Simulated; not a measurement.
# The crystal structure of ZnPd₂

ZnPd₂ in the orthorhombic space group Pnma; a = 5.355 Å, b = 4.149 Å and c = 7.738 Å. The picture shows the structure after relaxing cell and atoms with r²SCAN.

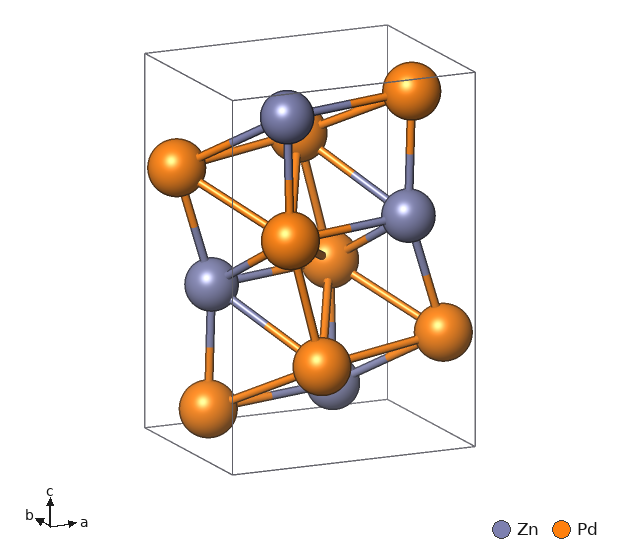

Thin lines mark the conventional cell.

Each Zn has ten Pd neighbours, 2.56–2.89 Å away. Around each Pd lie eight Pd and five Zn, 2.56–3.01 Å away.

With 4 formula units in a cell of 171.9 Å³ the density is 10.75 g/cm³. The run says nothing on whether this crystal structure is the stable one.

The run (cell relaxation, r2SCAN, ZnPd2, 12 atoms, k-mesh 7×9×5, cutoff 500 eV) took 6.3 min on 4 threads of Arm Neoverse N1, shared host.
